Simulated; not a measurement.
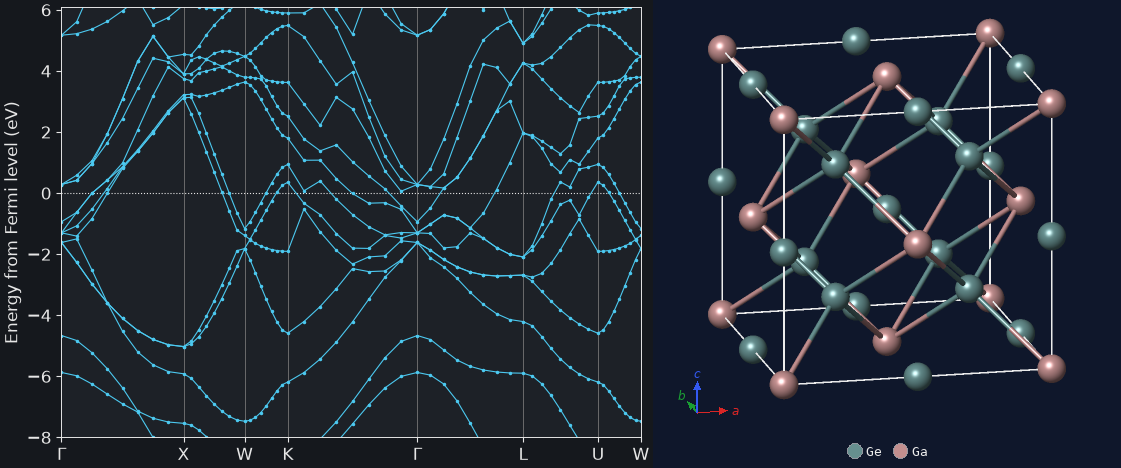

Band structure, beside the structure. Energies are counted from the Fermi level. The path runs straight from each named point to the next.

This input was run:

```yaml
crystal:
  lattice:
    - [0.0, 3.387167, 3.387167]
    - [3.387167, 0.0, 3.387167]
    - [3.387167, 3.387167, 0.0]
  atoms:
    - { symbol: Ge, position: [0.5, 0.5, 0.5] }
    - { symbol: Ge, position: [0.75, 0.75, 0.75] }
    - { symbol: Ge, position: [0.25, 0.25, 0.25] }
    - { symbol: Ga, position: [0.0, 0.0, 0.0] }
kpoints:
  mp_grid: { grid: [7, 7, 7] }
  band_path:
    path:
      - [0.0, 0.0, 0.0]
      - [0.5, 0.0, 0.5]
      - [0.5, 0.25, 0.75]
      - [0.375, 0.375, 0.75]
      - [0.0, 0.0, 0.0]
      - [0.5, 0.5, 0.5]
      - [0.625, 0.25, 0.625]
      - [0.5, 0.25, 0.75]
    npoints: 8
scf:
  occupations: { method: fermi_dirac, width: 0.05 }
hamiltonian:
  xc: r2scan
  pseudopotentials: { kind: all_electron, lapw: { basis_error: 0.002 } }
output:
  forces: true
  stress: true
  eigenvalues: true
```

System: GaGe$_{3}$, space group Fm-3m, 4 atoms in the primitive cell.

Level of theory: r2SCAN, all-electron LAPW, no spin polarisation, no spin-orbit coupling, 7×7×7 k mesh, Fermi-Dirac smearing of 0.05 eV.

### Is there a gap at the Fermi level?

A metal: bands cross the Fermi level along this path.

### Which levels at L lie nearest to the Fermi level?

At L the nearest levels lie 2.09 eV below and 1.97 eV above the Fermi level.

The cell comes from a database of computed structures, and whether it is the stable form of this composition wasn't checked. Bands are joined in order of energy, so crossings between the computed points show as kinks or gaps.

Time and hardware: the r2SCAN band structure behind this (4 atoms in its input) took 15 s (wall time) on 2 threads of Arm Neoverse V2, with a peak memory of 0.44 GiB. Command: `dft run input.yaml --threads 2 --pin off --max-ram 8192MiB --backend cpu --events-out ev --progress --plain --runs-dir out`. The host was shared, so the time is rough. The program was a development build.
